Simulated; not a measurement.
Single-point calculation, with input and output: C₂H₄MgSi

C₂H₄MgSi, computed with RKS wB97M-V/def2-TZVPP.

The geometry comes from this level: PBE0-D4/def2-TZVP.

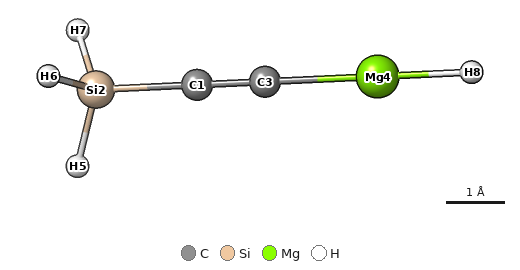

Fig. 1: The structure as given in the input (ball-and-stick view, seen at a tilt; atoms are numbered from 1 in the order of the input). Sticks mark near contacts.

Key numbers:

| quantity | value |
| --- | --- |
| outcome | converged |
| total energy | −15458.4452 eV |
| SCF solution under orbital rotations | stable |
| hardware | 2 threads of Intel Xeon @ 2.50GHz, 11 GiB of memory available, shared host |
| wall time | 13 s (CPU time 24 s) |
| peak memory | 0.44 GiB |

Input:
```yaml
crystal:
  periodic: [false, false, false]
  atoms:
    - {symbol: C, position_ang: [0.043676, 0.091903, -0.061227]}
    - {symbol: Si, position_ang: [0.755144, 1.536181, -0.908900]}
    - {symbol: C, position_ang: [-0.434342, -0.878419, 0.508391]}
    - {symbol: Mg, position_ang: [-1.226953, -2.487864, 1.454591]}
    - {symbol: H, position_ang: [-0.327877, 2.351769, -1.515073]}
    - {symbol: H, position_ang: [1.505907, 2.373409, 0.061134]}
    - {symbol: H, position_ang: [1.681329, 1.089012, -1.980247]}
    - {symbol: H, position_ang: [-1.888240, -3.830648, 2.244081]}
basis:
  gaussian: {orbitals: def2-TZVPP}
hamiltonian: {xc: {name: wB97M-V}}
```

Launch command:
```bash
dft run in.yaml --threads 2 --pin off --events-out ev --progress --plain --max-ram 4352MiB
```

Log:
```
Functional definition: wB97M-V
  name "wB97M-V"
  cite "Mardirossian & Head-Gordon, J. Chem. Phys. 144, 214110 (2016) doi:10.1063/1.4952647"
  cite "Becke, J. Chem. Phys. 107, 8554 (1997) doi:10.1063/1.475007"
  cite "Vydrov & Van Voorhis, J. Chem. Phys. 133, 244103 (2010) doi:10.1063/1.3521275"
  # Of w^i u^j: cxij and so on, Table III.
  parameter omega = 0.3/bohr
  parameter cx = 0.15
  parameter cx01 = 1.007
  parameter cx10 = 0.259
  parameter css00 = 0.443
  parameter css04 = -1.437
  parameter css10 = -4.535
  parameter css20 = -3.390
  parameter css43 = 4.278
  parameter cos00 = 1.000
  parameter cos10 = 1.358
  parameter cos20 = 2.924
  parameter cos21 = -8.812
  parameter cos60 = -1.390
  parameter cos61 = 9.142
  parameter b = 6.0
  parameter c = 0.01
  gx(w, u) = 1 - cx + cx01*u + cx10*w
  gss(w, u) = css00 + css04*u^4 + css10*w + css20*w^2 + css43*w^4*u^3
  gos(w, u) = cos00 + cos10*w + (cos20 + cos21*u)*w^2 + (cos60 + cos61*u)*w^6
  exchange = spin_sum(e_x_unif_sr(omega)*gx(b97_w, b97_u_x)) + cx*exact_x_sr(omega) + exact_x_lr(omega)
  correlation = spin_sum(e_c_pw_mod_same_spin*gss(b97_w, b97_u_same))
      + integral(e_c_pw_mod_opposite_spin*gos(b97_w_opposite, b97_u_opposite)) + vv10(b, c)
1175 factors; their error is unknown
288 factors; integrals over basis functions are off by at most 4.0e-5 eV
mean field evaluation 1: about -15454.2817 eV, gradient 4.0e1 eV
mean field evaluation 2: about -15455.9472 eV, gradient 3.1e1 eV
mean field evaluation 4: about -15458.4211 eV, gradient 5.5e-1 eV
mean field evaluation 8: about -15458.4450 eV, gradient 2.5e-1 eV
mean field -15458.44513559 eV, -568.0873806223 hartree, gradient 7.4e-5 eV, S^2 0.000000; 0 other end points of the search recorded, 0 dependent functions left out
reference -15458.44520602 eV, -568.0873832108 hartree; 21, 21 occupied and 171, 171 virtual orbitals, 1175 factors
Total energy: -15458.44520602 eV, -568.0873832108 hartree
```
